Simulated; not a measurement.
# Elastic-constant calculation, with input and output: Ba (part 1 of 2)

Ba (Fm-3m, 1 atom in the cell), computed with DFT, r2SCAN, PAW with the program's default frozen-core files, scalar-relativistic; elastic constants from stresses of strained cells, no spin polarisation.

The structure derives from a Materials Project entry. It belongs to a series of runs on one base structure; here: PAW files in place of LAPW. Figures and captions count atoms from 1; the log counts them from 0 in places.

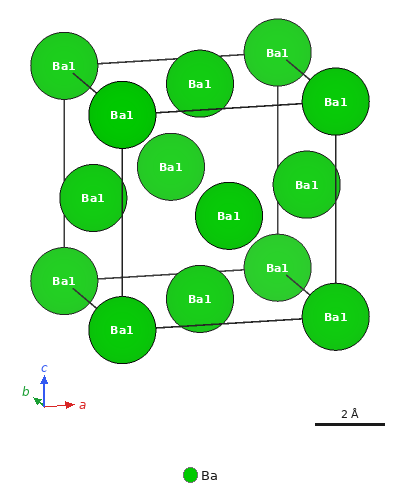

**Figure 1.** The input geometry (spheres-only view of the cell 4 times as large as that of the calculation, set on its symmetry axes, seen slightly off an axis; atoms are numbered from 1 in the order of the input). An atom can appear more than once, as a periodic image.

**The input**
```yaml
crystal:
  lattice:
    - [0.0, 3.2326650028, 3.2326650028]
    - [3.2326650028, 0.0, 3.2326650028]
    - [3.2326650028, 3.2326650028, 0.0]
  atoms:
    - { symbol: Ba, position: [0.0, 0.0, 0.0] }
kpoints:
  mp_grid: { grid: [14, 14, 14] }
scf:
  occupations: { method: fermi_dirac, width: 0.08 }
hamiltonian:
  xc: r2scan
  pseudopotentials: { kind: paw }
elastic:
  mode: relaxed_ion
  stencil: four_point
  amplitude: 0.008
```

Hardware: 1 thread of Arm Neoverse V1, 24 GiB of memory available, shared host.

Command:
```bash
dft run input.yaml --threads 1 --pin off --max-ram 2560MiB --backend cpu --events-out ev --progress --plain --runs-dir out
```

**Log**
```
Engine: dft, aarch64-unknown-linux-gnu
Pseudopotentials: kind: paw
Pseudopotential: Ba, paw, valence charge 10, recommended cutoff 500 eV (meta_gga), Ba.paw
Functional definition: r2SCAN
  parameter k0 = 0.174
  parameter k1 = 0.065
  parameter a1 = 4.9479
  exchange = r2scan_x(k0 = k0, k1 = k1, a1 = a1)
  correlation = r2scan_c
Crystal: 1 atoms, lattice volume = 67.563 Å³
Basis set: ecut = 500 eV, 1687 PW (Γ), exchange–correlation on 144×144×144 points (64 copies of the dense FFT grid, shifted against one another)
Bands: 9, of which v1, the nominal top of the filled ones, is band 5 counted from 1 (4 counted from 0)
Symmetry: 48 space group operations
Space group: Fm-3m (ITA 225), of the structure as read, at distance tolerance 4.1e-5 Å
k-points: 104 of 2744
Non-local potential: Ba, projectors of the file, l = 0: 3, l = 1: 2, l = 2: 2, l = 3: 2
PAW form: soft (Blöchl's): semilocal exchange-correlation on the pseudo side does not see the compensation charge
PAW frozen core: Ba, regenerated for the run's functional (the file was generated under x = pbe(κ = 0.804, μ = 0.2195149727645171), c = pbe(β = 0.06672455060314922))
PAW one-centre angular grid: Ba, 302 points (default); XC on 160 Gauss nodes
Initial density: superposition of atomic densities (neutral atoms: chi_scale 0, normalization atom), corrected by the library's trained network
Initial wavefunctions: pseudopotential atomic-orbital guess
Functional: x = r2scan, c = r2scan; τ floored in thin density (d = 2e-4 eV/Å³)
SCF iter   1: F=—  HF=-5964.399203 eV  |F-HF|=—  |Δ(HF+E_count)|=         —  Δρ=2.97e-3  dr2=1.25e-2  dr2_τ=9.66e-4  ethr=1.77e-3  ⟨swp⟩=7.5  Hψ=9125  notcnv=0
preconditioner: auto → Kerker (q_TF=auto, 1.984 Å⁻¹)  [metal: Δε(μ)=0.026 eV  Ē_g=2.923 eV  σ=0.080 eV  W_gap=0.08  n_scr=14 (ndim 8)  ℏωp=6.4 eV  f_vac=0.000  D(μ)=1.49/eV (n_scr^D=14)]
SCF iter   2: F=—  HF=-5964.441599 eV  |F-HF|=—  |Δ(HF+E_count)|=   4.24e-2  Δρ=2.07e-3  dr2=6.82e-3  dr2_τ=1.49e-4  ethr=1.25e-4  ⟨swp⟩=2.0  Hψ=2542  notcnv=0
SCF iter   3: F=—  HF=-5964.441004 eV  |F-HF|=—  |Δ(HF+E_count)|=   5.95e-4  Δρ=5.77e-4  dr2=6.26e-4  dr2_τ=1.30e-5  ethr=6.82e-5  ⟨swp⟩=3.0  Hψ=1786  notcnv=0
SCF iter   4: F=—  HF=-5964.441136 eV  |F-HF|=—  |Δ(HF+E_count)|=   1.32e-4  Δρ=1.75e-4  dr2=5.07e-5  dr2_τ=4.70e-7  ethr=6.26e-6  ⟨swp⟩=2.6  Hψ=1463  notcnv=0
SCF iter   5: F=—  HF=-5964.441123 eV  |F-HF|=—  |Δ(HF+E_count)|=   1.25e-5  Δρ=2.24e-5  dr2=5.52e-7  dr2_τ=6.07e-8  ethr=5.07e-7  ⟨swp⟩=2.8  Hψ=1391  notcnv=0
SCF iter   6: F=—  HF=-5964.441124 eV  |F-HF|=—  |Δ(HF+E_count)|=   1.01e-6  Δρ=1.05e-5  dr2=1.88e-7  dr2_τ=6.68e-10  ethr=5.52e-9  ⟨swp⟩=2.0  Hψ=1508  notcnv=0
SCF iter   7: F=—  HF=-5964.441124 eV  |F-HF|=—  |Δ(HF+E_count)|=   1.69e-8  Δρ=1.32e-6  dr2=2.13e-9  dr2_τ=6.92e-11  ethr=1.88e-9  ⟨swp⟩=2.0  Hψ=1318  notcnv=0
SCF iter   8: F=—  HF=-5964.441124 eV  |F-HF|=—  |Δ(HF+E_count)|=   2.47e-9  Δρ=7.20e-7  dr2=8.44e-10  dr2_τ=1.30e-12  ethr=2.13e-11  ⟨swp⟩=2.1  Hψ=1423  notcnv=0
SCF iter   9: F=—  HF=-5964.441124 eV  |F-HF|=—  |Δ(HF+E_count)|=  1.15e-10  Δρ=9.47e-8  dr2=1.17e-11  dr2_τ=1.01e-13  ethr=8.44e-12  ⟨swp⟩=3.0  Hψ=1448  notcnv=0
SCF iter  10: F=—  HF=-5964.441124 eV  |F-HF|=—  |Δ(HF+E_count)|=  7.28e-12  Δρ=1.29e-8  dr2=2.17e-13  dr2_τ=2.36e-15  ethr=1.17e-13 (applied; sched 1.00e-12)  ⟨swp⟩=2.2  Hψ=1446  notcnv=0
SCF iter  11: F=-5964.441124 eV  HF=-5964.441124 eV  |F-HF|=3.64e-12  |Δ(HF+E_count)|=  1.82e-12  Δρ=3.79e-9  dr2=2.24e-14  dr2_τ=8.82e-17  ethr=1.00e-12  ⟨swp⟩=4.6  Hψ=3073  notcnv=0
SCF 1 converged in 11 iterations: F = -5964.441124 eV  dr2 = 2.24e-14
  greatest PAW one-centre occupation: 0.952 electrons in one spin orbital (limit 2), on the Ba atom at site 0 (counted from 0), in its partial waves of l = 0
Initial density: handed on by an earlier stage of this run
Initial wavefunctions: those handed on with the density
iter 1 solved again at ethr=1.00e-12 eV; its pass at ethr=3.10e-3 eV (dr2=2.30e-14 eV) is discarded
SCF iter   1: F=—  HF=-5964.441124 eV  |F-HF|=—  |Δ(HF+E_count)|=         —  Δρ=3.77e-9  dr2=2.22e-14  dr2_τ=7.97e-17  ethr=1.00e-12  ⟨swp⟩=1.6  Hψ=8983  notcnv=0
preconditioner: auto → Kerker (q_TF=auto, 1.984 Å⁻¹)  [metal: Δε(μ)=0.029 eV  Ē_g=2.857 eV  σ=0.080 eV  W_gap=0.09  n_scr=14 (ndim 8)  ℏωp=6.4 eV  f_vac=0.000  D(μ)=1.53/eV (n_scr^D=14)]
SCF iter   2: F=-5964.441124 eV  HF=-5964.441124 eV  |F-HF|=2.73e-12  |Δ(HF+E_count)|=    0.00e0  Δρ=2.69e-9  dr2=1.16e-14  dr2_τ=3.33e-17  ethr=1.00e-12  ⟨swp⟩=4.2  Hψ=3002  notcnv=0
SCF 2 converged in 2 iterations: F = -5964.441124 eV  dr2 = 1.16e-14
Crystal: 1 atoms, lattice volume = 66.482 Å³
Basis set: ecut = 500 eV, 1679 PW (Γ), exchange–correlation on 144×144×144 points (64 copies of the dense FFT grid, shifted against one another)
Symmetry: 16 space group operations
k-points: 244 of 2744
iter 1 solved again at ethr=1.02e-6 eV; its pass at ethr=3.10e-3 eV (dr2=1.02e-4 eV) is discarded
SCF iter   1: F=—  HF=-5964.435711 eV  |F-HF|=—  |Δ(HF+E_count)|=         —  Δρ=4.09e-4  dr2=8.54e-5  dr2_τ=4.18e-4  ethr=1.02e-6  ⟨swp⟩=2.7  Hψ=24561  notcnv=0
preconditioner: auto → Kerker (q_TF=auto, 1.990 Å⁻¹)  [metal: Δε(μ)=0.007 eV  Ē_g=2.887 eV  σ=0.080 eV  W_gap=0.02  n_scr=14 (ndim 8)  ℏωp=6.4 eV  f_vac=0.000  D(μ)=1.52/eV (n_scr^D=14)]
SCF iter   2: F=—  HF=-5964.441036 eV  |F-HF|=—  |Δ(HF+E_count)|=   5.32e-3  Δρ=2.14e-4  dr2=4.67e-5  dr2_τ=1.64e-6  ethr=8.54e-7  ⟨swp⟩=2.4  Hψ=4439  notcnv=0
SCF iter   3: F=—  HF=-5964.441074 eV  |F-HF|=—  |Δ(HF+E_count)|=   3.87e-5  Δρ=1.54e-4  dr2=2.73e-5  dr2_τ=1.69e-7  ethr=4.67e-7  ⟨swp⟩=2.0  Hψ=2606  notcnv=0
SCF iter   4: F=—  HF=-5964.441105 eV  |F-HF|=—  |Δ(HF+E_count)|=   3.11e-5  Δρ=7.47e-5  dr2=7.12e-6  dr2_τ=6.55e-8  ethr=2.73e-7  ⟨swp⟩=3.0  Hψ=3389  notcnv=0
SCF iter   5: F=—  HF=-5964.441114 eV  |F-HF|=—  |Δ(HF+E_count)|=   9.10e-6  Δρ=1.53e-5  dr2=2.40e-7  dr2_τ=2.84e-9  ethr=7.12e-8  ⟨swp⟩=2.0  Hψ=3299  notcnv=0
SCF iter   6: F=—  HF=-5964.441115 eV  |F-HF|=—  |Δ(HF+E_count)|=   3.77e-7  Δρ=5.62e-6  dr2=3.29e-8  dr2_τ=5.90e-10  ethr=2.40e-9  ⟨swp⟩=3.0  Hψ=3674  notcnv=0
SCF iter   7: F=—  HF=-5964.441115 eV  |F-HF|=—  |Δ(HF+E_count)|=   4.56e-8  Δρ=1.73e-6  dr2=3.01e-9  dr2_τ=6.41e-11  ethr=3.29e-10  ⟨swp⟩=2.2  Hψ=3349  notcnv=0
SCF iter   8: F=—  HF=-5964.441115 eV  |F-HF|=—  |Δ(HF+E_count)|=   4.40e-9  Δρ=3.94e-7  dr2=2.08e-10  dr2_τ=1.15e-12  ethr=3.01e-11  ⟨swp⟩=2.0  Hψ=3469  notcnv=0
SCF iter   9: F=—  HF=-5964.441115 eV  |F-HF|=—  |Δ(HF+E_count)|=  9.28e-11  Δρ=2.81e-7  dr2=1.01e-10  dr2_τ=1.09e-12  ethr=2.08e-12  ⟨swp⟩=3.0  Hψ=3490  notcnv=0
SCF iter  10: F=—  HF=-5964.441115 eV  |F-HF|=—  |Δ(HF+E_count)|=  2.27e-11  Δρ=6.71e-8  dr2=5.94e-12  dr2_τ=4.10e-14  ethr=1.01e-12  ⟨swp⟩=2.0  Hψ=3203  notcnv=0
SCF iter  11: F=—  HF=-5964.441115 eV  |F-HF|=—  |Δ(HF+E_count)|=  6.37e-12  Δρ=1.46e-8  dr2=2.92e-13  dr2_τ=3.87e-15  ethr=5.94e-14 (applied; sched 1.00e-12)  ⟨swp⟩=2.1  Hψ=3280  notcnv=0
SCF iter  12: F=-5964.441115 eV  HF=-5964.441115 eV  |F-HF|=2.73e-12  |Δ(HF+E_count)|=  9.09e-13  Δρ=2.95e-9  dr2=5.87e-15  dr2_τ=1.01e-16  ethr=1.00e-12  ⟨swp⟩=4.8  Hψ=7273  notcnv=0
SCF 3 converged in 12 iterations: F = -5964.441115 eV  dr2 = 5.87e-15
Crystal: 1 atoms, lattice volume = 68.645 Å³
Basis set: ecut = 500 eV, 1791 PW (Γ), exchange–correlation on 144×144×144 points (64 copies of the dense FFT grid, shifted against one another)
iter 1 solved again at ethr=1.62e-8 eV; its pass at ethr=3.10e-3 eV (dr2=1.62e-6 eV) is discarded
SCF iter   1: F=—  HF=-5964.440421 eV  |F-HF|=—  |Δ(HF+E_count)|=         —  Δρ=4.52e-5  dr2=1.48e-6  dr2_τ=1.11e-6  ethr=1.62e-8  ⟨swp⟩=2.0  Hψ=22660  notcnv=0
preconditioner: auto → Kerker (q_TF=auto, 1.979 Å⁻¹)  [metal: Δε(μ)=0.011 eV  Ē_g=2.839 eV  σ=0.080 eV  W_gap=0.04  n_scr=14 (ndim 8)  ℏωp=6.3 eV  f_vac=0.000  D(μ)=1.53/eV (n_scr^D=14)]
SCF iter   2: F=—  HF=-5964.440461 eV  |F-HF|=—  |Δ(HF+E_count)|=   4.01e-5  Δρ=2.84e-5  dr2=8.68e-7  dr2_τ=1.36e-8  ethr=1.48e-8  ⟨swp⟩=2.0  Hψ=3633  notcnv=0
SCF iter   3: F=—  HF=-5964.440462 eV  |F-HF|=—  |Δ(HF+E_count)|=   4.48e-7  Δρ=1.82e-5  dr2=4.32e-7  dr2_τ=2.56e-9  ethr=8.68e-9  ⟨swp⟩=1.1  Hψ=2285  notcnv=0
SCF iter   4: F=—  HF=-5964.440462 eV  |F-HF|=—  |Δ(HF+E_count)|=   3.30e-7  Δρ=4.55e-6  dr2=1.90e-8  dr2_τ=5.63e-10  ethr=4.32e-9  ⟨swp⟩=2.1  Hψ=3297  notcnv=0
SCF iter   5: F=—  HF=-5964.440462 eV  |F-HF|=—  |Δ(HF+E_count)|=   2.20e-8  Δρ=2.02e-6  dr2=6.14e-9  dr2_τ=2.77e-11  ethr=1.90e-10  ⟨swp⟩=3.0  Hψ=3698  notcnv=0
SCF iter   6: F=—  HF=-5964.440462 eV  |F-HF|=—  |Δ(HF+E_count)|=   5.60e-9  Δρ=1.13e-6  dr2=1.76e-9  dr2_τ=8.72e-12  ethr=6.14e-11  ⟨swp⟩=3.0  Hψ=3505  notcnv=0
SCF iter   7: F=—  HF=-5964.440462 eV  |F-HF|=—  |Δ(HF+E_count)|=  9.69e-10  Δρ=7.43e-7  dr2=7.25e-10  dr2_τ=6.36e-12  ethr=1.76e-11  ⟨swp⟩=2.0  Hψ=2804  notcnv=0
SCF iter   8: F=—  HF=-5964.440462 eV  |F-HF|=—  |Δ(HF+E_count)|=  5.33e-10  Δρ=3.20e-7  dr2=1.36e-10  dr2_τ=9.26e-13  ethr=7.25e-12  ⟨swp⟩=2.8  Hψ=3411  notcnv=0
SCF iter   9: F=—  HF=-5964.440462 eV  |F-HF|=—  |Δ(HF+E_count)|=  1.00e-10  Δρ=6.66e-8  dr2=5.77e-12  dr2_τ=5.05e-14  ethr=1.36e-12  ⟨swp⟩=2.5  Hψ=3358  notcnv=0
SCF iter  10: F=-5964.440462 eV  HF=-5964.440462 eV  |F-HF|=5.46e-12  |Δ(HF+E_count)|=  1.18e-11  Δρ=4.87e-9  dr2=2.19e-14  dr2_τ=7.75e-16  ethr=1.00e-12  ⟨swp⟩=3.8  Hψ=9569  notcnv=0
SCF 4 converged in 10 iterations: F = -5964.440462 eV  dr2 = 2.19e-14
Crystal: 1 atoms, lattice volume = 68.104 Å³
Basis set: ecut = 500 eV, 1775 PW (Γ), exchange–correlation on 144×144×144 points (64 copies of the dense FFT grid, shifted against one another)
SCF iter   1: F=—  HF=-5964.440882 eV  |F-HF|=—  |Δ(HF+E_count)|=         —  Δρ=1.28e-6  dr2=1.98e-10  dr2_τ=4.32e-11  ethr=1.00e-12  ⟨swp⟩=13.4  Hψ=27710  notcnv=0
preconditioner: auto → Kerker (q_TF=auto, 1.982 Å⁻¹)  [metal: Δε(μ)=0.008 eV  Ē_g=2.847 eV  σ=0.080 eV  W_gap=0.02  n_scr=14 (ndim 8)  ℏωp=6.4 eV  f_vac=0.000  D(μ)=1.53/eV (n_scr^D=14)]
SCF iter   2: F=—  HF=-5964.440882 eV  |F-HF|=—  |Δ(HF+E_count)|=   4.19e-9  Δρ=6.64e-7  dr2=7.84e-11  dr2_τ=5.93e-11  ethr=1.00e-12  ⟨swp⟩=2.0  Hψ=5564  notcnv=0
SCF iter   3: F=—  HF=-5964.440882 eV  |F-HF|=—  |Δ(HF+E_count)|=  7.00e-11  Δρ=1.41e-7  dr2=3.38e-11  dr2_τ=2.31e-13  ethr=7.84e-13 (applied; sched 1.00e-12)  ⟨swp⟩=2.1  Hψ=3343  notcnv=0
SCF iter   4: F=—  HF=-5964.440882 eV  |F-HF|=—  |Δ(HF+E_count)|=  3.64e-12  Δρ=9.60e-8  dr2=3.22e-12  dr2_τ=1.02e-12  ethr=3.38e-13 (applied; sched 1.00e-12)  ⟨swp⟩=2.6  Hψ=3325  notcnv=0
SCF iter   5: F=—  HF=-5964.440882 eV  |F-HF|=—  |Δ(HF+E_count)|=    0.00e0  Δρ=2.68e-8  dr2=9.83e-13  dr2_τ=5.54e-15  ethr=3.22e-14 (applied; sched 1.00e-12)  ⟨swp⟩=2.2  Hψ=3292  notcnv=0
SCF iter   6: F=—  HF=-5964.440882 eV  |F-HF|=—  |Δ(HF+E_count)|=  4.55e-12  Δρ=1.31e-8  dr2=2.19e-13  dr2_τ=1.07e-15  ethr=9.83e-15 (applied; sched 1.00e-12)  ⟨swp⟩=2.0  Hψ=2680  notcnv=0
SCF iter   7: F=-5964.440882 eV  HF=-5964.440882 eV  |F-HF|=0.00e0  |Δ(HF+E_count)|=  5.46e-12  Δρ=8.04e-9  dr2=8.70e-14  dr2_τ=3.97e-16  ethr=1.00e-12  ⟨swp⟩=4.0  Hψ=6734  notcnv=0
SCF 5 converged in 7 iterations: F = -5964.440882 eV  dr2 = 8.70e-14
Crystal: 1 atoms, lattice volume = 67.023 Å³
SCF iter   1: F=—  HF=-5964.441199 eV  |F-HF|=—  |Δ(HF+E_count)|=         —  Δρ=1.16e-6  dr2=2.07e-10  dr2_τ=4.38e-11  ethr=1.00e-12  ⟨swp⟩=13.2  Hψ=27643  notcnv=0
preconditioner: auto → Kerker (q_TF=auto, 1.987 Å⁻¹)  [metal: Δε(μ)=0.007 eV  Ē_g=2.869 eV  σ=0.080 eV  W_gap=0.02  n_scr=14 (ndim 8)  ℏωp=6.4 eV  f_vac=0.000  D(μ)=1.52/eV (n_scr^D=14)]
SCF iter   2: F=—  HF=-5964.441199 eV  |F-HF|=—  |Δ(HF+E_count)|=   1.91e-9  Δρ=6.03e-7  dr2=7.38e-11  dr2_τ=4.64e-11  ethr=1.00e-12  ⟨swp⟩=2.0  Hψ=5578  notcnv=0
SCF iter   3: F=—  HF=-5964.441199 eV  |F-HF|=—  |Δ(HF+E_count)|=  6.13e-10  Δρ=1.33e-7  dr2=2.61e-11  dr2_τ=3.04e-13  ethr=7.38e-13 (applied; sched 1.00e-12)  ⟨swp⟩=2.1  Hψ=3314  notcnv=0
SCF iter   4: F=—  HF=-5964.441199 eV  |F-HF|=—  |Δ(HF+E_count)|=  1.91e-11  Δρ=8.53e-8  dr2=2.00e-12  dr2_τ=7.90e-13  ethr=2.61e-13 (applied; sched 1.00e-12)  ⟨swp⟩=2.0  Hψ=3236  notcnv=0
SCF iter   5: F=—  HF=-5964.441199 eV  |F-HF|=—  |Δ(HF+E_count)|=  5.46e-12  Δρ=2.59e-8  dr2=8.22e-13  dr2_τ=5.60e-15  ethr=2.00e-14 (applied; sched 1.00e-12)  ⟨swp⟩=2.3  Hψ=3391  notcnv=0
SCF iter   6: F=—  HF=-5964.441199 eV  |F-HF|=—  |Δ(HF+E_count)|=  2.73e-12  Δρ=1.37e-8  dr2=2.18e-13  dr2_τ=1.41e-15  ethr=8.22e-15 (applied; sched 1.00e-12)  ⟨swp⟩=2.0  Hψ=2598  notcnv=0
SCF iter   7: F=-5964.441199 eV  HF=-5964.441199 eV  |F-HF|=8.19e-12  |Δ(HF+E_count)|=  3.64e-12  Δρ=8.21e-9  dr2=8.37e-14  dr2_τ=5.06e-16  ethr=1.00e-12  ⟨swp⟩=4.0  Hψ=6706  notcnv=0
SCF 6 converged in 7 iterations: F = -5964.441199 eV  dr2 = 8.37e-14
Crystal: 1 atoms, lattice volume = 67.559 Å³
Basis set: ecut = 500 eV, 1731 PW (Γ), exchange–correlation on 144×144×144 points (64 copies of the dense FFT grid, shifted against one another)
Symmetry: 8 space group operations
k-points: 428 of 2744
iter 1 solved again at ethr=4.92e-7 eV; its pass at ethr=3.10e-3 eV (dr2=4.92e-5 eV) is discarded
```

Time and hardware: the r2SCAN elastic-constant run behind this took 5.3 min (wall time) on one thread of Arm Neoverse V1. The machine was shared with other jobs. The program was a development build.
